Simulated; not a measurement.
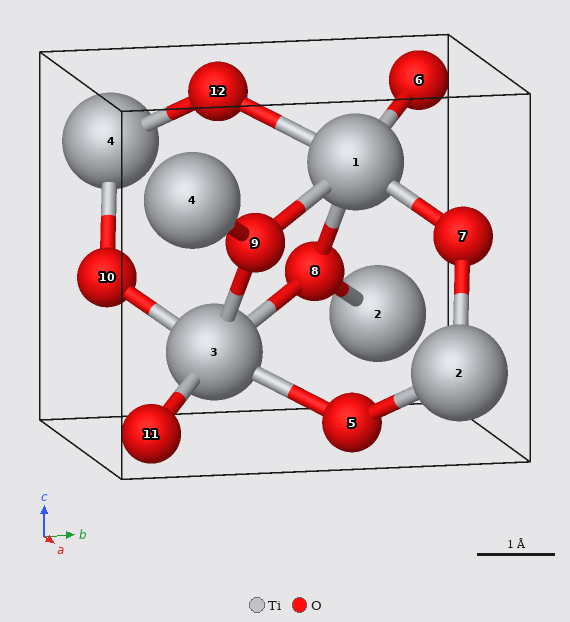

The structure as given in the input (ball-and-stick view of the cell of the calculation, seen slightly off an axis; atoms are numbered from 1 in the order of the input). Near neighbours in the crystal (not all of them lie inside the picture): Ti has 6 O at 1.88 to 2.09 Å; O has 3 Ti at 1.88 to 2.09 Å.

TiO₂: geometry relaxation (part 1 of 2)

The run: geometry relaxation of TiO₂ (12 atoms in the cell). Method and program: DFT, PBE, plane-wave PAW, default files, scalar-relativistic, no spin polarisation.

The structure derives from a Materials Project entry. It belongs to a series of runs on one base structure; here: ions relaxed at fixed cell. Figures and captions count atoms from 1; the log counts them from 0 in places.

**The input**
```yaml
crystal:
  lattice:
    - [4.54534955, 0.0, 0.0]
    - [0.0, 5.51961944, 0.0]
    - [0.0, 0.0, 4.90919686]
  atoms:
    - { symbol: Ti, position: [0.5, 0.67299093, 0.75] }
    - { symbol: Ti, position: [0.0, 0.82700907, 0.25] }
    - { symbol: Ti, position: [0.5, 0.32700907, 0.25] }
    - { symbol: Ti, position: [0.0, 0.17299093, 0.75] }
    - { symbol: O, position: [0.72854938, 0.61827536, 0.08135092] }
    - { symbol: O, position: [0.22854938, 0.88172464, 0.91864908] }
    - { symbol: O, position: [0.77145062, 0.88172464, 0.58135092] }
    - { symbol: O, position: [0.27145062, 0.61827536, 0.41864908] }
    - { symbol: O, position: [0.72854938, 0.38172464, 0.58135092] }
    - { symbol: O, position: [0.22854938, 0.11827536, 0.41864908] }
    - { symbol: O, position: [0.77145062, 0.11827536, 0.08135092] }
    - { symbol: O, position: [0.27145062, 0.38172464, 0.91864908] }
kpoints:
  mp_grid: { grid: [6, 5, 6] }
scf:
  occupations: { method: fermi_dirac, width: 0.01 }
hamiltonian:
  xc: pbe
  pseudopotentials: { kind: paw }
output:
  forces: true
  stress: true
  populations: true
  efg:
    quadrupole_moments_barn: { Ti: 0.247, O: -0.02558 }
    contact_densities: true
relax:
  f_tol: 0.02
  max_steps: 60
```

Hardware: 1 thread of Arm Neoverse N1, 54 GiB of memory available, shared host.

Launched with:
```bash
dft run input.yaml --threads 1 --pin off --max-ram 3072MiB --backend cpu --events-out ev --progress --plain --runs-dir out
```

**The program's output**
```
Warning: output.stress: scf.convergence.dr2_threshold = 1e-7 eV (the SCF's general default) is looser than the 1.2e-9 eV advised for a printed stress (1e-10 eV for each atom of the cell: 12). What an SCF threshold leaves in a stress goes as its square root, and in the free energy as the threshold itself, and one threshold admits the most on a small cell: of the crystals measured, under no hybrid functional and no lock of the moments, on runs that ended without the residual-converged pass, on stresses that held no estimate of that error, the worst erred by over 100 MPa in a component at 1e-7 eV an atom and by under 5 at 1e-10. Every solve of this run answers to scf.convergence.dr2_threshold, and the tensor of one is reported: a single SCF on the reported geometry and on this run's grids (its basis.xc_grid and basis.ecutrho_ratio typed), with scf.convergence.dr2_threshold at 1.2e-9 eV or tighter, prints it and tightens no other solve. Else set scf.convergence.dr2_threshold to 1.2e-9 eV or tighter. The threshold is an SCF's pass mark: one that does not reach it within its budget of iterations ends unconverged, or closes short of it on a stop that the run arms, and scf.convergence.dr2_threshold's page says what that costs each kind of run
Engine: dft, aarch64-unknown-linux-gnu
Pseudopotentials: kind: paw
Pseudopotential: Ti, paw, valence charge 12, recommended cutoff 420 eV (normal), Ti.paw
Pseudopotential: O, paw, valence charge 6, recommended cutoff 420 eV (normal), O.paw
Functional definition: PBE
  parameter kappa = 0.804
  parameter beta = 0.06672455060314922
  exchange = pbe_x(kappa = kappa, mu = beta*pi^2/3)
  correlation = pbe_c(beta = beta)
Crystal: 12 atoms, lattice volume = 123.165 Å³
Basis set: ecut = 420 eV, 2417 PW (Γ), exchange–correlation on 64×80×72 points (8 copies of the dense FFT grid, shifted against one another)
Bands: 60, of which v1, the nominal top of the filled ones, is band 48 counted from 1 (47 counted from 0)
Symmetry: 8 space group operations
Space group: Pbcn (ITA 60), of the structure as read, at distance tolerance 5.0e-5 Å
k-points: 48 of 180
Non-local potential: Ti, projectors of the file, l = 0: 3, l = 1: 2, l = 2: 3, l = 3: 1
Non-local potential: O, projectors of the file, l = 0: 2, l = 1: 2, l = 2: 1
PAW form: soft (Blöchl's): semilocal exchange-correlation on the pseudo side does not see the compensation charge
PAW one-centre angular grid: Ti, 590 points (default); XC on 64 Gauss nodes
PAW one-centre angular grid: O, 110 points (default); XC on 64 Gauss nodes
Initial density: superposition of atomic densities (neutral atoms: chi_scale 0, normalization atom), corrected by the library's trained network
Initial wavefunctions: pseudopotential atomic-orbital guess
Functional: x = pbe(κ = 0.804, μ = 0.2195149727645171), c = pbe(β = 0.06672455060314922)
SCF iter   1: F=—  HF=-14554.634193 eV  |F-HF|=—  |Δ(HF+E_count)|=         —  Δρ=3.87e-3  dr2=6.13e-3  ethr=1.77e-3  ⟨swp⟩=5.0  Hψ=10621  notcnv=0
preconditioner: auto → Resta (q_TF=auto, 2.617 Å⁻¹)  ε∞=8.9  [insulator: Δε(μ)=2.601 eV  Ē_g=9.511 eV  σ=0.010 eV  W_gap=1.00  n_scr=34 (ndim 8)  ℏωp=26.8 eV  f_vac=0.016  D(μ)=0.00/eV (n_scr^D=0)  ε∞_Penn≈8.9]
SCF iter   2: F=—  HF=-14554.635197 eV  |F-HF|=—  |Δ(HF+E_count)|=   1.00e-3  Δρ=2.08e-3  dr2=1.90e-3  ethr=6.38e-6  ⟨swp⟩=2.6  Hψ=4965  notcnv=0  defer=286
SCF iter   3: F=—  HF=-14554.635797 eV  |F-HF|=—  |Δ(HF+E_count)|=   5.99e-4  Δρ=1.08e-3  dr2=5.75e-4  ethr=1.98e-6  ⟨swp⟩=2.0  Hψ=4036  notcnv=0  defer=286
SCF iter   4: F=—  HF=-14554.636060 eV  |F-HF|=—  |Δ(HF+E_count)|=   2.63e-4  Δρ=1.34e-4  dr2=1.06e-5  ethr=5.99e-7  ⟨swp⟩=2.0  Hψ=3727  notcnv=0  defer=286
iter 5 did not close the SCF: its close was put off for the readings that it lacked (scf_convergence_deferred on its scf_iter line)
SCF iter   5: F=-14554.636075 eV  HF=-14554.636074 eV  |F-HF|=5.32e-7  |Δ(HF+E_count)|=   1.41e-5  Δρ=3.25e-5  dr2=7.86e-7  ethr=1.10e-8  ⟨swp⟩=2.0  Hψ=4204  notcnv=0  defer=286
SCF iter   6: F=-14554.636075 eV  HF=-14554.636075 eV  |F-HF|=4.21e-8  |Δ(HF+E_count)|=   6.88e-7  Δρ=7.40e-6  dr2=6.42e-8  ethr=8.19e-10  ⟨swp⟩=1.2  Hψ=7970  notcnv=0
SCF 1 converged in 6 iterations: F = -14554.636075 eV  dr2 = 6.42e-8
  greatest PAW one-centre occupation: 0.999 electrons in one spin orbital (limit 2), on the Ti atom at site 3 (counted from 0), in its partial waves of l = 0
relax step   1: F+E_penalty+E_count = -14554.63607484 eV  Δ(F+E_penalty+E_count) = +0.000e0 eV  max|allowed force component| = 1.157e-1 eV/Å  Δτ_max = 0.0000 Å  (6 SCF iters, dr2 threshold 1.00e-5 eV, accepted)
Initial density: handed on by an earlier stage of this run
Initial wavefunctions: those handed on with the density
iter 1 solved again at ethr=1.14e-7 eV; its pass at ethr=3.10e-3 eV (dr2=1.10e-4 eV) is discarded
SCF iter   1: F=—  HF=-14554.637521 eV  |F-HF|=—  |Δ(HF+E_count)|=         —  Δρ=3.75e-4  dr2=1.18e-4  ethr=1.14e-7  ⟨swp⟩=2.1  Hψ=7692  notcnv=0  defer=286
preconditioner: auto → Resta (q_TF=auto, 2.617 Å⁻¹)  ε∞=8.9  [insulator: Δε(μ)=2.623 eV  Ē_g=9.524 eV  σ=0.010 eV  W_gap=1.00  n_scr=34 (ndim 8)  ℏωp=26.8 eV  f_vac=0.016  D(μ)=0.00/eV (n_scr^D=0)  ε∞_Penn≈8.9]
SCF iter   2: F=—  HF=-14554.637293 eV  |F-HF|=—  |Δ(HF+E_count)|=   2.28e-4  Δρ=2.10e-4  dr2=4.08e-5  ethr=1.14e-7  ⟨swp⟩=2.4  Hψ=3697  notcnv=0  defer=286
SCF iter   3: F=—  HF=-14554.637289 eV  |F-HF|=—  |Δ(HF+E_count)|=   3.77e-6  Δρ=1.72e-4  dr2=3.48e-5  ethr=4.25e-8  ⟨swp⟩=2.0  Hψ=4130  notcnv=0  defer=286
SCF iter   4: F=-14554.637283 eV  HF=-14554.637283 eV  |F-HF|=7.14e-8  |Δ(HF+E_count)|=   6.33e-6  Δρ=2.56e-5  dr2=5.75e-7  ethr=8.71e-10  ⟨swp⟩=3.0  Hψ=10623  notcnv=0
SCF 2 converged in 4 iterations: F = -14554.637283 eV  dr2 = 5.75e-7
relax step   2: F+E_penalty+E_count = -14554.63728252 eV  Δ(F+E_penalty+E_count) = -1.208e-3 eV  max|allowed force component| = 1.057e-1 eV/Å  Δτ_max = 0.0025 Å  (4 SCF iters, dr2 threshold 8.36e-7 eV, accepted)
SCF iter   1: F=—  HF=-14554.641982 eV  |F-HF|=—  |Δ(HF+E_count)|=         —  Δρ=2.11e-3  dr2=3.66e-3  ethr=1.71e-5  ⟨swp⟩=3.0  Hψ=6303  notcnv=0  defer=305
preconditioner: auto → Resta (q_TF=auto, 2.617 Å⁻¹)  ε∞=8.9  [insulator: Δε(μ)=2.644 eV  Ē_g=9.536 eV  σ=0.010 eV  W_gap=1.00  n_scr=34 (ndim 8)  ℏωp=26.8 eV  f_vac=0.016  D(μ)=0.00/eV (n_scr^D=0)  ε∞_Penn≈8.9]
SCF iter   2: F=—  HF=-14554.641214 eV  |F-HF|=—  |Δ(HF+E_count)|=   7.68e-4  Δρ=1.14e-3  dr2=1.14e-3  ethr=3.82e-6  ⟨swp⟩=2.0  Hψ=3583  notcnv=0  defer=305
SCF iter   3: F=—  HF=-14554.641029 eV  |F-HF|=—  |Δ(HF+E_count)|=   1.85e-4  Δρ=8.32e-4  dr2=8.15e-4  ethr=1.18e-6  ⟨swp⟩=2.0  Hψ=4382  notcnv=0  defer=305
SCF iter   4: F=—  HF=-14554.640871 eV  |F-HF|=—  |Δ(HF+E_count)|=   1.58e-4  Δρ=1.25e-4  dr2=1.48e-5  ethr=8.49e-7  ⟨swp⟩=2.0  Hψ=3998  notcnv=0  defer=305
SCF iter   5: F=—  HF=-14554.640697 eV  |F-HF|=—  |Δ(HF+E_count)|=   1.74e-4  Δρ=2.16e-5  dr2=7.55e-7  ethr=1.54e-8  ⟨swp⟩=2.0  Hψ=3756  notcnv=0  defer=305
SCF iter   6: F=-14554.640697 eV  HF=-14554.640697 eV  |F-HF|=3.53e-8  |Δ(HF+E_count)|=   6.99e-8  Δρ=6.76e-6  dr2=5.14e-8  ethr=7.27e-10  ⟨swp⟩=4.0  Hψ=9014  notcnv=0
SCF 3 converged in 6 iterations: F = -14554.640697 eV  dr2 = 5.14e-8
relax step   3: F+E_penalty+E_count = -14554.64069707 eV  Δ(F+E_penalty+E_count) = -3.415e-3 eV  max|allowed force component| = 2.005e-2 eV/Å  Δτ_max = 0.0136 Å  (6 SCF iters, dr2 threshold 6.98e-7 eV, accepted)
SCF iter   1: F=—  HF=-14554.641127 eV  |F-HF|=—  |Δ(HF+E_count)|=         —  Δρ=4.17e-4  dr2=1.31e-4  ethr=1.98e-6  ⟨swp⟩=2.0  Hψ=5503  notcnv=0  defer=301
preconditioner: auto → Resta (q_TF=auto, 2.617 Å⁻¹)  ε∞=8.9  [insulator: Δε(μ)=2.658 eV  Ē_g=9.547 eV  σ=0.010 eV  W_gap=1.00  n_scr=34 (ndim 8)  ℏωp=26.8 eV  f_vac=0.016  D(μ)=0.00/eV (n_scr^D=0)  ε∞_Penn≈8.9]
SCF iter   2: F=—  HF=-14554.641100 eV  |F-HF|=—  |Δ(HF+E_count)|=   2.62e-5  Δρ=2.26e-4  dr2=3.83e-5  ethr=1.36e-7  ⟨swp⟩=1.0  Hψ=3312  notcnv=0  defer=301
SCF iter   3: F=—  HF=-14554.640912 eV  |F-HF|=—  |Δ(HF+E_count)|=   1.89e-4  Δρ=1.55e-4  dr2=2.80e-5  ethr=3.99e-8  ⟨swp⟩=2.0  Hψ=4115  notcnv=0  defer=301
SCF iter   4: F=—  HF=-14554.640907 eV  |F-HF|=—  |Δ(HF+E_count)|=   5.01e-6  Δρ=2.52e-5  dr2=5.59e-7  ethr=2.92e-8  ⟨swp⟩=2.0  Hψ=3712  notcnv=0  defer=301
SCF iter   5: F=-14554.640907 eV  HF=-14554.640907 eV  |F-HF|=1.19e-8  |Δ(HF+E_count)|=   4.75e-8  Δρ=5.85e-6  dr2=3.34e-8  ethr=1.04e-10  ⟨swp⟩=4.0  Hψ=9167  notcnv=0
SCF 4 converged in 5 iterations: F = -14554.640907 eV  dr2 = 3.34e-8
relax step   4: F+E_penalty+E_count = -14554.64090661 eV  Δ(F+E_penalty+E_count) = -2.095e-4 eV  max|allowed force component| = 2.828e-3 eV/Å  Δτ_max = 0.0026 Å  (5 SCF iters, accepted)
```

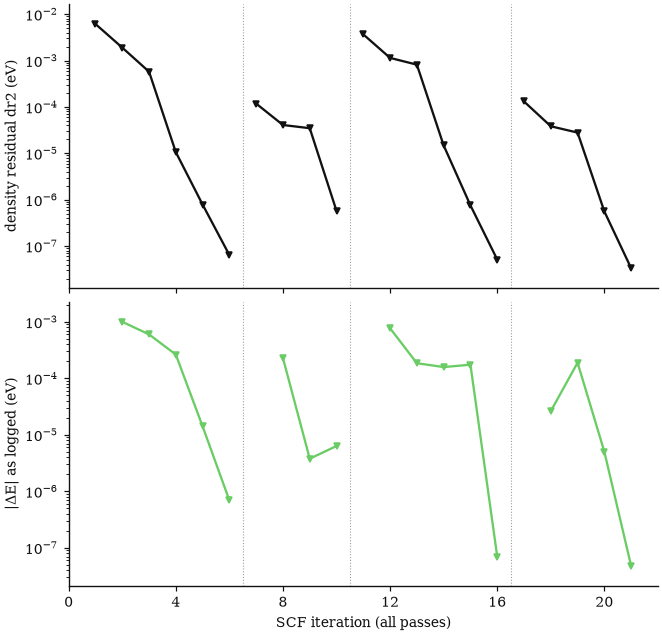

Convergence of the self-consistent field: density residual dr2 and size of the energy change against the SCF iteration. The dotted lines part the SCF passes of the relaxation: geometry steps, rejected trials and re-solves on a re-selected basis. The passes take 6, 4, 6 and 5 iterations.

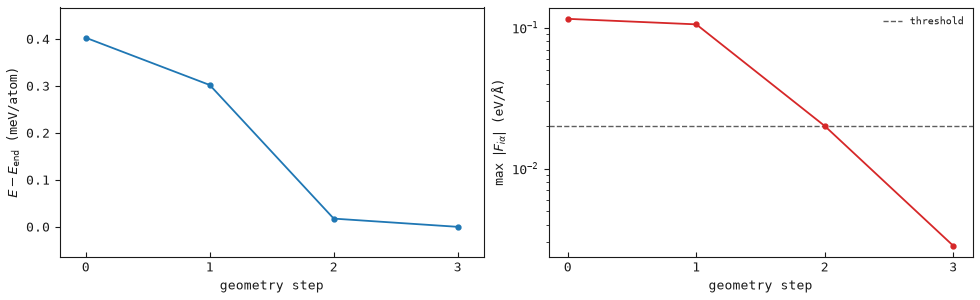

Progress of the relaxation, step by step (the first geometry is step 0 here and step 1 in the log).

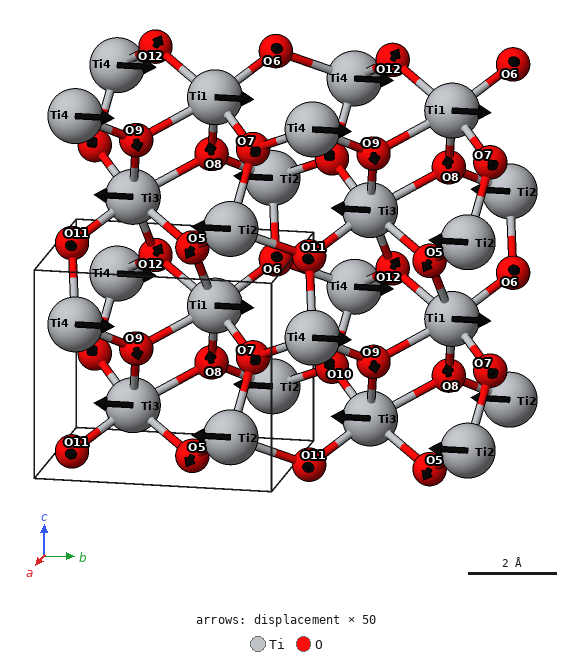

The starting structure with the displacements as black arrows, magnified 50 times (ball-and-stick view of the cell of the calculation, repeated 1 × 2 × 2, seen slightly off an axis). The largest moves, 0.018 Å, are those of Ti1, Ti2, Ti3 and Ti4. Largest moves by element: Ti 0.018 Å, O 0.006 Å. The cell doesn't change. Among the contacts that change: Ti1–O12 2.085 → 2.102 Å, Ti1–O6 1.880 → 1.869 Å. The space group stays Pbcn (No. 60). Over 3 geometry steps the energy falls by 0.4 meV per atom. The largest force component goes from 0.12 to 0.0028 eV/Å. (Atoms are counted from 1 in the order of the input.)

```
NSCF: frozen V_eff on 48 k-points
the band table was solved once a step of the walk had ended and its energy, with any forces and stress, was formed, with the checks that follow a solve (12536 applications of the Hamiltonian). They found nothing against the state; the energy, forces and stress were not computed again (output.eigenvalues in the input reference)
SCF converged after 5 iterations
Free energy (F): -14554.640907 eV
Harris-Foulkes:  -14554.640907 eV  (|F-HF|=1.19e-8)
Internal energy: -14554.640907 eV  (E = F + TS)
E sigma→0 (E₀):  -14554.640907 eV
Fermi energy:    10.301946 eV
--- Per-component energies (eV) ---
  E_band       = -753.902267
  E_kinetic    = 2494.467107
  E_local      = -5980.799075  (includes V_loc(G=0)·N_el)
  E_nonlocal   = 394.030235
  E_hartree    = 2269.460961
  E_xc         = -985.568459
  E_vxc        = -1248.228177  (∫ρ·V_xc dr)
  E_paw        = -5444.507590  (= ΣΔE_a)
  E_vpaw       = -952.317123  (= ΣTr[D̂ρ^β])
  E_aug_tail   = 0.020059  (compensation charges beyond the density's cutoff)
  E_ewald      = -7301.744144
  E_smearing   = -0.000000  (= −TS)
  E_closure    = -0.000000  (closes the sum)
  Σ components = -14554.640907   (vs F -14554.640907, Δ=0.00e0)
```

The run behind this (12 atoms in its input) took 2.2 min (wall time) on one thread of Arm Neoverse N1. The machine was shared, so the time is rough. The program was a development build.
